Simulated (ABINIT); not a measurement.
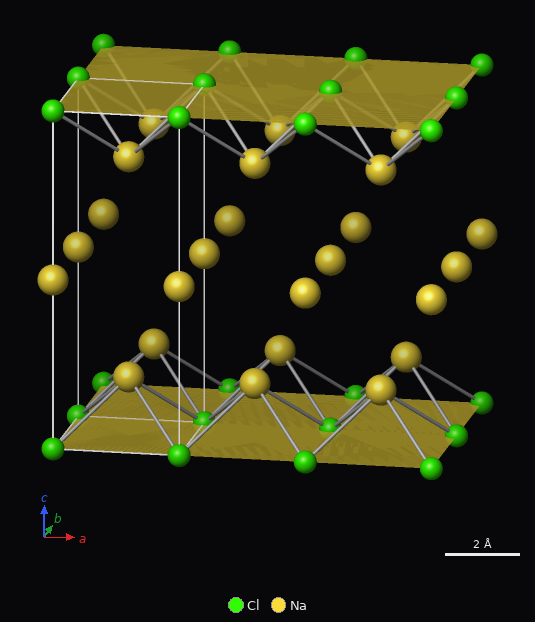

*The structure as given in the input (polyhedral view of the cell of the calculation, repeated 3 × 2 × 1, seen slightly off an axis; polyhedra are completed across the faces of the cell).*

**Na3Cl: positron calculation (part 1 of 2)**

The run: positron calculation of Na3Cl (P4/mmm, 4 atoms in the cell). Method and program: Kohn-Sham DFT of a periodic cell, PBE, JTH PAW PBE v2.0, no spin polarisation (ABINIT 10.8.3).

The structure derives from a Materials Project entry.

Input:
```
# Datasets
ndtset 2

# Pseudopotentials
pp_dirpath "./"
pseudos "Cl.GGA_PBE-JTH.xml, Na.GGA_PBE-JTH.xml"

# Structure
acell 3.48641635 3.48641635 9.48696523 Angstrom
rprim
     1.0000000000     0.0000000000     0.0000000000
     0.0000000000     1.0000000000     0.0000000000
     0.0000000000     0.0000000000     1.0000000000
ntypat 2
znucl 17 11
natom 4
typat 1 2 2 2
xred
            0.0            0.0            0.0
            1/2            1/2   0.1743329800
            1/2            1/2   0.8256670200
            0.0            0.0            1/2

# Plane-wave basis
ecut 30.0
pawecutdg 52.0

# Exchange and correlation
ixc 11

# SCF cycle
nstep 80

# Output
iomode 3
prteig 0
prtebands 0
prtwf 0

# Dataset 1: electrons
kptopt1 1
ngkpt1 6 6 2
nshiftk1 1
shiftk1 0.0 0.0 0.0
nband1 21
occopt1 3
tsmear1 0.00183747
tolvrs1 1.0e-10
prtden1 1

# Dataset 2: positron in the electrons' density
positron2 1
ixcpositron2 1
getden2 1
kptopt2 0
nkpt2 1
kpt2 0.0 0.0 0.0
nband2 1
occopt2 2
occ2 1.0
posocc2 1.0
toldfe2 1.0e-7
nline2 10
nnsclo2 2
optforces2 0
optstress2 0
prtden2 0
```

Launched with:
```bash
abinit run.abi > log 2>&1
```

Log:
```
.Version 10.8.3 of ABINIT
 DATASET    1 : space group P4/m m m (#123); Bravais tP (primitive tetrag.)
================================================================================
 Values of the parameters that define the memory need for DATASET  1.
     intxc =       0    ionmov =       0      iscf =      17    lmnmax =       8
     lnmax =       4     mgfft =      90  mpssoang =       2    mqgrid =    5820
     natom =       4  nloc_mem =       2    nspden =       1   nspinor =       1
    nsppol =       1      nsym =      16    n1xccc =       1    ntypat =       2
    occopt =       3   xclevel =       2
       mpw =        6144          nfft =      116640          nkpt =          20
 PAW method is used; the additional fine FFT grid is defined by:
   mgfftf=       120    nfftf =    243000
================================================================================
================================================================================

 DATASET    2 : space group P4/m m m (#123); Bravais tP (primitive tetrag.)
================================================================================
 Values of the parameters that define the memory need for DATASET  2.
     intxc =       0    ionmov =       0      iscf =      17    lmnmax =       8
     lnmax =       4     mgfft =      90  mpssoang =       2    mqgrid =    5820
     natom =       4  nloc_mem =       2    nspden =       1   nspinor =       1
    nsppol =       1      nsym =      16    n1xccc =       1    ntypat =       2
    occopt =       2   xclevel =       2
       mpw =        3049          nfft =      116640          nkpt =           1
 PAW method is used; the additional fine FFT grid is defined by:
   mgfftf=       120    nfftf =    243000
================================================================================
================================================================================

--------------------------------------------------------------------------------
------------- Echo of variables that govern the present computation ------------
--------------------------------------------------------------------------------
 -outvars: echo values of preprocessed input variables --------
            acell      6.5883720624E+00  6.5883720624E+00  1.7927766051E+01 Bohr
              amu      3.54527000E+01  2.29897680E+01
             ecut      3.00000000E+01 Hartree
           getden1          0
           getden2          1
              ixc          11
           jdtset        1    2
           kptopt1          1
           kptopt2          0
         kptrlatt        6    0    0      0    6    0      0    0    2
          kptrlen1     3.58555321E+01
          kptrlen2     3.00000000E+01
            natom           4
            nband1         21
            nband2          1
           ndtset           2
            ngfft          36      36      90
          ngfftdg          45      45     120
             nkpt1         20
             nkpt2          1
            nline1          4
            nline2         10
           nnsclo1          0
           nnsclo2          2
            nstep          80
             nsym          16
           ntypat           2
           occopt1          3
           occopt2          2
        optforces1          2
        optforces2          0
        optstress1          1
        optstress2          0
        pawecutdg      5.20000000E+01 Hartree
         positron1          0
         positron2          1
           prtden1          1
           prtden2          0
        prtebands           0
           prteig           0
            prtwf           0
           shiftk1     0.00000000E+00  0.00000000E+00  0.00000000E+00
           shiftk2     5.00000000E-01  5.00000000E-01  5.00000000E-01
          spgroup         123
           toldfe1     0.00000000E+00 Hartree
           toldfe2     1.00000000E-07 Hartree
           tolvrs1     1.00000000E-10
           tolvrs2     0.00000000E+00
           tsmear1     1.83747000E-03 Hartree
           tsmear2     1.00000000E-02 Hartree
            typat      1  2  2  2
           useylm           1
           xangst      0.0000000000E+00  0.0000000000E+00  0.0000000000E+00
                       1.7432081750E+00  1.7432081750E+00  1.6538909197E+00
                       1.7432081750E+00  1.7432081750E+00  7.8330743103E+00
                       0.0000000000E+00  0.0000000000E+00  4.7434826150E+00
            xcart      0.0000000000E+00  0.0000000000E+00  0.0000000000E+00
                       3.2941860312E+00  3.2941860312E+00  3.1254008804E+00
                       3.2941860312E+00  3.2941860312E+00  1.4802365170E+01
                       0.0000000000E+00  0.0000000000E+00  8.9638830254E+00
             xred      0.0000000000E+00  0.0000000000E+00  0.0000000000E+00
                       5.0000000000E-01  5.0000000000E-01  1.7433298000E-01
                       5.0000000000E-01  5.0000000000E-01  8.2566702000E-01
                       0.0000000000E+00  0.0000000000E+00  5.0000000000E-01
            znucl       17.00000   11.00000

================================================================================

 chkinp: Checking input parameters for consistency, jdtset=   1.

 chkinp: Checking input parameters for consistency, jdtset=   2.

================================================================================
== DATASET  1 ==================================================================

--- !DatasetInfo
iteration_state: {dtset: 1, }
dimensions: {natom: 4, nkpt: 20, mband: 21, nsppol: 1, nspinor: 1, nspden: 1, mpw: 6144, }
cutoff_energies: {ecut:  30.0, pawecutdg:  52.0, }
electrons: {nelect:   3.40000000E+01, charge:   0.00000000E+00, occopt:   3.00000000E+00, tsmear:   1.83747000E-03, }
meta: {optdriver: 0, ionmov: 0, optcell: 0, iscf: 17, paral_kgb: 0, }
...

 Exchange-correlation functional for the present dataset will be:
  GGA: Perdew-Burke-Ernzerhof functional - ixc=11
  J.P.Perdew, K.Burke, M.Ernzerhof, PRL 77, 3865 (1996)

 Real(R)+Recip(G) space primitive vectors, cartesian coordinates (Bohr,Bohr^-1):
 R(1)=  6.5883721  0.0000000  0.0000000  G(1)=  0.1517826  0.0000000  0.0000000
 R(2)=  0.0000000  6.5883721  0.0000000  G(2)=  0.0000000  0.1517826  0.0000000
 R(3)=  0.0000000  0.0000000 17.9277661  G(3)=  0.0000000  0.0000000  0.0557794
 Unit cell volume ucvol=  7.7818420E+02 bohr^3
 Angles (23,13,12)=  9.00000000E+01  9.00000000E+01  9.00000000E+01 degrees

 Coarse grid specifications (used for wave-functions):

 getcut: wavevector=  0.0000  0.0000  0.0000  ngfft=  36  36  90
         ecut(hartree)=     30.000   => boxcut(ratio)=   2.03606

 Fine grid specifications (used for densities):

 getcut: wavevector=  0.0000  0.0000  0.0000  ngfft=  45  45 120
         ecut(hartree)=     52.000   => boxcut(ratio)=   2.05735

--- Pseudopotential description ------------------------------------------------
- pspini: atom type   1  psp file is ./Cl.GGA_PBE-JTH.xml
 Pseudopotential format is: paw10
 basis_size (lnmax)=  4 (lmn_size=  8), orbitals=   0   0   1   1
 Spheres core radius: rc_sph= 1.80364889
 Shapefunction is SIN type: shapef(r)=[sin(pi*r/rshp)/(pi*r/rshp)]**2
 Radius for shape functions =  1.25423680
 Compensation charge density is not taken into account in XC energy/potential

- pspini: atom type   2  psp file is ./Na.GGA_PBE-JTH.xml
 Pseudopotential format is: paw10
 basis_size (lnmax)=  4 (lmn_size=  8), orbitals=   0   0   1   1
 Spheres core radius: rc_sph= 1.60198715
 Shapefunction is SIN type: shapef(r)=[sin(pi*r/rshp)/(pi*r/rshp)]**2
 Radius for shape functions =  1.40530451
 Compensation charge density is not taken into account in XC energy/potential

   2.00654812E+03                                ecore*ucvol(ha*bohr**3)
--------------------------------------------------------------------------------

================================================================================

--- !BeginCycle
iteration_state: {dtset: 1, }
solver: {iscf: 17, nstep: 80, nline: 4, wfoptalg: 10, }
tolerances: {tolvrs: 1.00E-10, }
...

     iter   Etot(hartree)      deltaE(h)  residm     nres2
 ETOT  1  -159.40527426164    -1.594E+02 2.376E-01 1.677E+00
 ETOT  2  -159.57270923471    -1.674E-01 8.446E-03 8.560E-01
 ETOT  3  -159.57106964510     1.640E-03 1.611E-03 2.243E-01
 ETOT  4  -159.57057442461     4.952E-04 2.177E-03 2.894E-02
 ETOT  5  -159.57054010391     3.432E-05 4.894E-04 1.309E-03
 ETOT  6  -159.57053802980     2.074E-06 8.402E-04 2.878E-04
 ETOT  7  -159.57053759468     4.351E-07 2.459E-04 1.777E-05
 ETOT  8  -159.57053755493     3.976E-08 1.219E-04 8.004E-07
 ETOT  9  -159.57053755276     2.162E-09 9.383E-05 1.779E-07
 ETOT 10  -159.57053755162     1.143E-09 4.782E-05 1.457E-08
 ETOT 11  -159.57053755157     4.934E-11 3.059E-05 2.151E-09
 ETOT 12  -159.57053755157     6.793E-12 2.991E-05 1.005E-10
 ETOT 13  -159.57053755156     1.847E-12 1.836E-05 1.337E-11

 At SCF step   13       nres2   =  1.34E-11 < tolvrs=  1.00E-10 =>converged.

 Cartesian components of stress tensor (hartree/bohr^3)
  sigma(1 1)= -1.60524081E-05  sigma(3 2)=  0.00000000E+00
  sigma(2 2)= -1.60524081E-05  sigma(3 1)=  0.00000000E+00
  sigma(3 3)= -1.13460433E-05  sigma(2 1)=  0.00000000E+00

--- !ResultsGS
iteration_state: {dtset: 1, }
comment   : Summary of ground state results
lattice_vectors:
- [  6.5883721,   0.0000000,   0.0000000, ]
- [  0.0000000,   6.5883721,   0.0000000, ]
- [  0.0000000,   0.0000000,  17.9277661, ]
lattice_lengths: [   6.58837,    6.58837,   17.92777, ]
lattice_angles: [ 90.000,  90.000,  90.000, ] # degrees, (23, 13, 12)
lattice_volume:   7.7818420E+02
convergence: {deltae:  1.847E-12, res2:  1.337E-11, residm:  1.836E-05, diffor: null, }
etotal    :  -1.59570538E+02
entropy   :   0.00000000E+00
fermie    :   5.69568574E-02
cartesian_stress_tensor: # hartree/bohr^3
- [ -1.60524081E-05,   0.00000000E+00,   0.00000000E+00, ]
- [  0.00000000E+00,  -1.60524081E-05,   0.00000000E+00, ]
- [  0.00000000E+00,   0.00000000E+00,  -1.13460433E-05, ]
pressure_GPa:   4.2612E-01
xred      :
- [  0.0000E+00,   0.0000E+00,   0.0000E+00, Cl]
- [  5.0000E-01,   5.0000E-01,   1.7433E-01, Na]
- [  5.0000E-01,   5.0000E-01,   8.2567E-01, Na]
- [  0.0000E+00,   0.0000E+00,   5.0000E-01, Na]
cartesian_forces: # hartree/bohr
- [ -0.00000000E+00,  -0.00000000E+00,  -0.00000000E+00, ]
- [ -0.00000000E+00,  -0.00000000E+00,   2.64297814E-03, ]
- [ -0.00000000E+00,  -0.00000000E+00,  -2.64297814E-03, ]
- [ -0.00000000E+00,  -0.00000000E+00,  -0.00000000E+00, ]
force_length_stats: {min:   0.00000000E+00, max:   2.64297814E-03, mean:   1.32148907E-03, }
...

 Integrated electronic density in atomic spheres:
 ------------------------------------------------
 Atom  Sphere_radius  Integrated_density
    1        1.80365          4.37116738
    2        1.60199          7.62101552
    3        1.60199          7.62101552
    4        1.60199          7.62460318

================================================================================

 ----iterations are completed or convergence reached----

 Mean square residual over all n,k,spin=   11.724E-08; max=  18.360E-06
 reduced coordinates (array xred) for    4 atoms
       0.000000000000      0.000000000000      0.000000000000
       0.500000000000      0.500000000000      0.174332980000
       0.500000000000      0.500000000000      0.825667020000
       0.000000000000      0.000000000000      0.500000000000
 rms dE/dt=  1.9344E-02; max dE/dt=  4.7383E-02; dE/dt below (all hartree)
    1       0.000000000000      0.000000000000      0.000000000000
    2       0.000000000000      0.000000000000     -0.047382693782
    3       0.000000000000      0.000000000000      0.047382693782
    4       0.000000000000      0.000000000000      0.000000000000

 cartesian coordinates (angstrom) at end:
    1      0.00000000000000     0.00000000000000     0.00000000000000
    2      1.74320817500000     1.74320817500000     1.65389091970228
    3      1.74320817500000     1.74320817500000     7.83307431029771
    4      0.00000000000000     0.00000000000000     4.74348261500000

 cartesian forces (hartree/bohr) at end:
    1     -0.00000000000000    -0.00000000000000    -0.00000000000000
    2     -0.00000000000000    -0.00000000000000     0.00264297814063
    3     -0.00000000000000    -0.00000000000000    -0.00264297814063
    4     -0.00000000000000    -0.00000000000000    -0.00000000000000
 frms,max,avg= 1.0789913E-03 2.6429781E-03   0.000E+00  0.000E+00  0.000E+00 h/b
```

Timing: the ABINIT run behind this (4 atoms in its input) took 66 s (wall time) on one thread of Arm Neoverse V2. The host was shared with other jobs.
